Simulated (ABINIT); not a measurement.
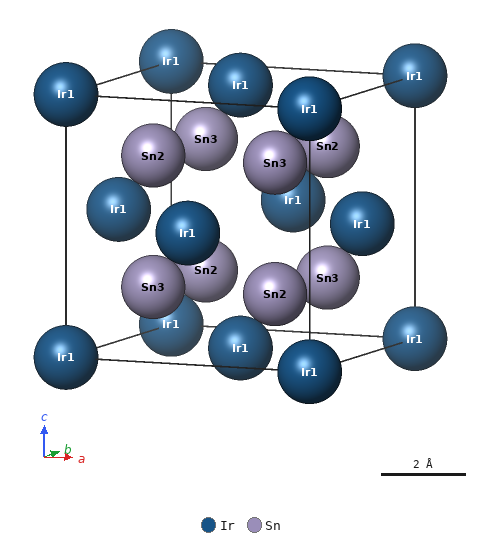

Fig. 1: The starting structure (spheres-only view of the cell 4 times as large as that of the calculation, set on its symmetry axes, seen slightly off an axis; atoms are numbered from 1 in the order of the input). An atom can appear more than once, as a periodic image.

# Run report: Sn$_{2}$Ir, geometry relaxation (part 1 of 2)

The run: geometry relaxation of Sn$_{2}$Ir (Fm-3m, 3 atoms in the cell). Method and program: Kohn-Sham DFT of a periodic cell, PBEsol, JTH PAW PBE v2.0, no spin polarisation (ABINIT 10.8.3).

The structure derives from an entry of the Crystallography Open Database.

### Input file
```
# Pseudopotentials
pp_dirpath "./"
pseudos "Ir.GGA_PBE-JTH.xml, Sn.GGA_PBE-JTH.xml"

# Structure
acell 3*1.0 Angstrom
rprim
     0.0000000000     3.1690000000     3.1690000000
     3.1690000000     0.0000000000     3.1690000000
     3.1690000000     3.1690000000     0.0000000000
ntypat 2
znucl 77 50
natom 3
typat 1 2 2
chkprim 0
chksymtnons 0
tolsym 1.0e-6
xred
            0.0            0.0            0.0
            3/4            3/4            3/4
            1/4            1/4            1/4

# Plane-wave basis
ecut 22.0
pawecutdg 44.0
pawxcdev 0
pawovlp -1
ecutsm 0.5

# k points
kptopt 1
ngkpt 5 5 5
nshiftk 1
shiftk 0.0 0.0 0.0

# Exchange and correlation
ixc -116133

# Bands and occupations
nband 26
occopt 3
tsmear 0.05 eV

# SCF cycle
nstep 80
tolvrs 1.0e-10

# Output
iomode 3
prteig 0
prtebands 0
prtwf 0
prtden 0

# Relaxation
ionmov 2
optcell 2
ntime 50
tolmxf 2.0e-5
dilatmx 1.08
```

Run on 1 thread of Arm Neoverse V1, 24 GiB of memory available, shared host.

Launched with:
```bash
abinit run.abi > log 2>&1
```

### Log
```
.Version 10.8.3 of ABINIT
 Symmetries : space group Fm -3 m (#225); Bravais cF (face-center cubic)
================================================================================
 Values of the parameters that define the memory need of the present run
     intxc =       0    ionmov =       2      iscf =      17    lmnmax =      18
     lnmax =       6     mgfft =      40  mpssoang =       3    mqgrid =    3001
     natom =       3  nloc_mem =       2    nspden =       1   nspinor =       1
    nsppol =       1      nsym =      48    n1xccc =       1    ntypat =       2
    occopt =       3   xclevel =       2
       mpw =        2678          nfft =       64000          nkpt =          10
 PAW method is used; the additional fine FFT grid is defined by:
   mgfftf=        60    nfftf =    216000
================================================================================
================================================================================

--------------------------------------------------------------------------------
------------- Echo of variables that govern the present computation ------------
--------------------------------------------------------------------------------
 -outvars: echo values of preprocessed input variables --------
            acell      1.8897261259E+00  1.8897261259E+00  1.8897261259E+00 Bohr
              amu      1.92220000E+02  1.18710000E+02
          chkprim           0
      chksymtnons           0
          dilatmx      1.08000000E+00
             ecut      2.20000000E+01 Hartree
           ecutsm      5.00000000E-01 Hartree
           ionmov           2
              ixc     -116133
         kptrlatt        5    0    0      0    5    0      0    0    5
          kptrlen      4.23453872E+01
            natom           3
            nband          26
            ngfft          40      40      40
          ngfftdg          60      60      60
             nkpt          10
            nstep          80
             nsym          48
            ntime          50
           ntypat           2
           occopt           3
          optcell           2
        pawecutdg      4.40000000E+01 Hartree
          pawovlp     -1.0000000000E+00
         pawxcdev           0
           prtden           0
        prtebands           0
           prteig           0
            prtwf           0
            rprim      0.0000000000E+00  3.1690000000E+00  3.1690000000E+00
                       3.1690000000E+00  0.0000000000E+00  3.1690000000E+00
                       3.1690000000E+00  3.1690000000E+00  0.0000000000E+00
          spgroup         225
           tolmxf      2.00000000E-05
           tolsym      1.00000000E-06
           tolvrs      1.00000000E-10
           tsmear      1.83746611E-03 Hartree
            typat      1  2  2
           useylm           1
           xangst      0.0000000000E+00  0.0000000000E+00  0.0000000000E+00
                       4.7535000000E+00  4.7535000000E+00  4.7535000000E+00
                       1.5845000000E+00  1.5845000000E+00  1.5845000000E+00
            xcart      0.0000000000E+00  0.0000000000E+00  0.0000000000E+00
                       8.9828131395E+00  8.9828131395E+00  8.9828131395E+00
                       2.9942710465E+00  2.9942710465E+00  2.9942710465E+00
             xred      0.0000000000E+00  0.0000000000E+00  0.0000000000E+00
                       7.5000000000E-01  7.5000000000E-01  7.5000000000E-01
                       2.5000000000E-01  2.5000000000E-01  2.5000000000E-01
            znucl       77.00000   50.00000

================================================================================

 chkinp: Checking input parameters for consistency.

================================================================================
== DATASET  1 ==================================================================

--- !DatasetInfo
iteration_state: {dtset: 1, }
dimensions: {natom: 3, nkpt: 10, mband: 26, nsppol: 1, nspinor: 1, nspden: 1, mpw: 2678, }
cutoff_energies: {ecut:  22.0, pawecutdg:  44.0, }
electrons: {nelect:   4.30000000E+01, charge:   0.00000000E+00, occopt:   3.00000000E+00, tsmear:   1.83746611E-03, }
meta: {optdriver: 0, ionmov: 2, optcell: 2, iscf: 17, paral_kgb: 0, }
...

 Real(R)+Recip(G) space primitive vectors, cartesian coordinates (Bohr,Bohr^-1):
 R(1)=  0.0000000  5.9885421  5.9885421  G(1)= -0.0834928  0.0834928  0.0834928
 R(2)=  5.9885421  0.0000000  5.9885421  G(2)=  0.0834928 -0.0834928  0.0834928
 R(3)=  5.9885421  5.9885421  0.0000000  G(3)=  0.0834928  0.0834928 -0.0834928
 Unit cell volume ucvol=  4.2952982E+02 bohr^3
 Angles (23,13,12)=  6.00000000E+01  6.00000000E+01  6.00000000E+01 degrees

 Coarse grid specifications (used for wave-functions):

 getcut: wavevector=  0.0000  0.0000  0.0000  ngfft=  40  40  40
         ecut(hartree)=     25.661   => boxcut(ratio)=   2.07121

 Fine grid specifications (used for densities):

 getcut: wavevector=  0.0000  0.0000  0.0000  ngfft=  60  60  60
         ecut(hartree)=     51.322   => boxcut(ratio)=   2.19685

--- Pseudopotential description ------------------------------------------------
- pspini: atom type   1  psp file is ./Ir.GGA_PBE-JTH.xml
 Pseudopotential format is: paw10
 basis_size (lnmax)=  6 (lmn_size= 18), orbitals=   0   0   1   1   2   2
 Spheres core radius: rc_sph= 2.51065676
 Shapefunction is SIN type: shapef(r)=[sin(pi*r/rshp)/(pi*r/rshp)]**2
 Radius for shape functions =  2.20407242
 Compensation charge density is not taken into account in XC energy/potential

- pspini: atom type   2  psp file is ./Sn.GGA_PBE-JTH.xml
 Pseudopotential format is: paw10
 basis_size (lnmax)=  6 (lmn_size= 18), orbitals=   0   0   1   1   2   2
 Spheres core radius: rc_sph= 2.51086398
 Shapefunction is BESSEL type: shapef(r,l)=aa(1,l)*jl(q(1,l)*r)+aa(2,l)*jl(q(2,l)*r)
 Radius for shape functions =  1.40702157
 Compensation charge density is not taken into account in XC energy/potential

   3.71949779E+03                                ecore*ucvol(ha*bohr**3)
--------------------------------------------------------------------------------

================================================================================

=== [ionmov= 2] Broyden-Fletcher-Goldfarb-Shanno method (forces)
================================================================================

--- Iteration: ( 1/50) Internal Cycle: (1/1)
--------------------------------------------------------------------------------

---SELF-CONSISTENT-FIELD CONVERGENCE--------------------------------------------

--- !BeginCycle
iteration_state: {dtset: 1, itime: 1, icycle: 1, }
solver: {iscf: 17, nstep: 80, nline: 4, wfoptalg: 10, }
tolerances: {tolvrs: 1.00E-10, }
...

     iter   Etot(hartree)      deltaE(h)  residm     nres2
 ETOT  1  -214.64900524145    -2.146E+02 3.775E+00 1.906E+01
 ETOT  2  -216.58896250424    -1.940E+00 4.151E-02 7.779E+00
 ETOT  3  -216.57925114904     9.711E-03 1.315E-02 2.298E+00
 ETOT  4  -216.57897493488     2.762E-04 1.155E-02 1.214E+00
 ETOT  5  -216.57779643105     1.179E-03 5.904E-03 8.524E-02
 ETOT  6  -216.57776971074     2.672E-05 9.837E-03 9.869E-03
 ETOT  7  -216.57780316543    -3.345E-05 3.884E-03 5.632E-03
 ETOT  8  -216.57780096903     2.196E-06 3.433E-03 1.300E-04
 ETOT  9  -216.57780238225    -1.413E-06 1.203E-03 1.025E-04
 ETOT 10  -216.57780237366     8.589E-09 1.050E-03 3.916E-06
 ETOT 11  -216.57780240931    -3.565E-08 4.919E-04 6.468E-07
 ETOT 12  -216.57780241811    -8.798E-09 4.569E-04 1.074E-07
 ETOT 13  -216.57780242092    -2.808E-09 2.802E-04 1.151E-08
 ETOT 14  -216.57780242180    -8.876E-10 2.537E-04 1.444E-08
 ETOT 15  -216.57780242209    -2.888E-10 1.922E-04 1.069E-09
 ETOT 16  -216.57780242219    -1.017E-10 1.419E-04 4.862E-11

 At SCF step   16       nres2   =  4.86E-11 < tolvrs=  1.00E-10 =>converged.

 Cartesian components of stress tensor (hartree/bohr^3)
  sigma(1 1)= -2.88286455E-05  sigma(3 2)=  0.00000000E+00
  sigma(2 2)= -2.88286455E-05  sigma(3 1)=  0.00000000E+00
  sigma(3 3)= -2.88286455E-05  sigma(2 1)=  0.00000000E+00

--- !ResultsGS
iteration_state: {dtset: 1, itime: 1, icycle: 1, }
comment   : Summary of ground state results
lattice_vectors:
- [  0.0000000,   5.9885421,   5.9885421, ]
- [  5.9885421,   0.0000000,   5.9885421, ]
- [  5.9885421,   5.9885421,   0.0000000, ]
lattice_lengths: [   8.46908,    8.46908,    8.46908, ]
lattice_angles: [ 60.000,  60.000,  60.000, ] # degrees, (23, 13, 12)
lattice_volume:   4.2952982E+02
convergence: {deltae: -1.017E-10, res2:  4.862E-11, residm:  1.419E-04, diffor: null, }
etotal    :  -2.16577802E+02
entropy   :   0.00000000E+00
fermie    :   3.09769410E-01
cartesian_stress_tensor: # hartree/bohr^3
- [ -2.88286455E-05,   0.00000000E+00,   0.00000000E+00, ]
- [  0.00000000E+00,  -2.88286455E-05,   0.00000000E+00, ]
- [  0.00000000E+00,   0.00000000E+00,  -2.88286455E-05, ]
pressure_GPa:   8.4817E-01
xred      :
- [  0.0000E+00,   0.0000E+00,   0.0000E+00, Ir]
- [  7.5000E-01,   7.5000E-01,   7.5000E-01, Sn]
- [  2.5000E-01,   2.5000E-01,   2.5000E-01, Sn]
cartesian_forces: # hartree/bohr
- [  1.17091887E-31,  -7.29842950E-48,  -1.17091887E-31, ]
- [  6.44005378E-31,  -1.75637830E-31,  -2.92729717E-31, ]
- [ -7.61097265E-31,   1.75637830E-31,   4.09821604E-31, ]
force_length_stats: {min:   1.65592935E-31, max:   8.82083580E-31, mean:   5.92189211E-31, }
...

 Integrated electronic density in atomic spheres:
 ------------------------------------------------
 Atom  Sphere_radius  Integrated_density
    1        2.51066         13.64445389
    2        2.51086         12.02005949
    3        2.51086         12.02005949

---OUTPUT-----------------------------------------------------------------------

 Cartesian coordinates (xcart) [bohr]
  0.00000000000000E+00  0.00000000000000E+00  0.00000000000000E+00
  8.98281313950264E+00  8.98281313950264E+00  8.98281313950264E+00
  2.99427104650088E+00  2.99427104650088E+00  2.99427104650088E+00
 Reduced coordinates (xred)
  0.00000000000000E+00  0.00000000000000E+00  0.00000000000000E+00
  7.50000000000000E-01  7.50000000000000E-01  7.50000000000000E-01
  2.50000000000000E-01  2.50000000000000E-01  2.50000000000000E-01
 Cartesian forces (fcart) [Ha/bohr]; max,rms= 7.61097E-31 3.85397E-31 (free atoms)
  1.17091886913382E-31 -7.29842950169176E-48 -1.17091886913382E-31
  6.44005378023599E-31 -1.75637830370073E-31 -2.92729717283454E-31
 -7.61097264936981E-31  1.75637830370073E-31  4.09821604196836E-31
 Gradient of E wrt nuclear positions in reduced coordinates (gred)
  7.01209693529788E-31 -2.65698370428421E-47 -7.01209693529788E-31
  2.80483877411915E-30 -2.10362908058937E-30 -2.80483877411915E-30
 -3.50604846764894E-30  2.10362908058937E-30  3.50604846764894E-30
 Scale of Primitive Cell (acell) [bohr]
  1.88972612590778E+00  1.88972612590778E+00  1.88972612590778E+00
 Real space primitive translations (rprimd) [bohr]
  0.00000000000000E+00  5.98854209300176E+00  5.98854209300176E+00
  5.98854209300176E+00  0.00000000000000E+00  5.98854209300176E+00
  5.98854209300176E+00  5.98854209300176E+00  0.00000000000000E+00
 Unitary Cell Volume (ucvol) [Bohr^3]=  4.29529815290689E+02
 Angles (23,13,12)= [degrees]
  6.00000000000000E+01  6.00000000000000E+01  6.00000000000000E+01
 Lengths [Bohr]
  8.46907744676525E+00  8.46907744676525E+00  8.46907744676525E+00
 Stress tensor in cartesian coordinates (strten) [Ha/bohr^3]
 -2.88286455141958E-05  0.00000000000000E+00  0.00000000000000E+00
  0.00000000000000E+00 -2.88286455142027E-05  0.00000000000000E+00
  0.00000000000000E+00  0.00000000000000E+00 -2.88286455141888E-05
 Total energy (etotal) [Ha]= -2.16577802422194E+02

--- Iteration: ( 2/50) Internal Cycle: (1/1)
--------------------------------------------------------------------------------

---SELF-CONSISTENT-FIELD CONVERGENCE--------------------------------------------

--- !BeginCycle
iteration_state: {dtset: 1, itime: 2, icycle: 1, }
solver: {iscf: 17, nstep: 80, nline: 4, wfoptalg: 10, }
tolerances: {tolvrs: 1.00E-10, }
...

     iter   Etot(hartree)      deltaE(h)  residm     nres2
 ETOT  1  -216.57818157772    -2.166E+02 1.072E-04 1.958E-01
 ETOT  2  -216.57789506920     2.865E-04 1.267E-04 5.334E-02
 ETOT  3  -216.57784135315     5.372E-05 1.143E-04 1.458E-02
 ETOT  4  -216.57782619029     1.516E-05 1.048E-04 1.563E-03
 ETOT  5  -216.57782814885    -1.959E-06 5.544E-05 1.229E-04
 ETOT  6  -216.57782831962    -1.708E-07 1.117E-04 2.434E-05
 ETOT  7  -216.57782839182    -7.220E-08 4.593E-05 3.653E-06
 ETOT  8  -216.57782841338    -2.155E-08 1.030E-04 2.707E-07
 ETOT  9  -216.57782841456    -1.180E-09 2.908E-05 1.387E-08
 ETOT 10  -216.57782841468    -1.215E-10 9.406E-05 6.770E-09
 ETOT 11  -216.57782841471    -2.831E-11 2.611E-05 3.918E-10
 ETOT 12  -216.57782841472    -1.009E-11 8.500E-05 5.551E-11

 At SCF step   12       nres2   =  5.55E-11 < tolvrs=  1.00E-10 =>converged.

 Cartesian components of stress tensor (hartree/bohr^3)
  sigma(1 1)= -1.73845901E-05  sigma(3 2)=  0.00000000E+00
  sigma(2 2)= -1.73845901E-05  sigma(3 1)=  0.00000000E+00
  sigma(3 3)= -1.73845901E-05  sigma(2 1)=  0.00000000E+00
```
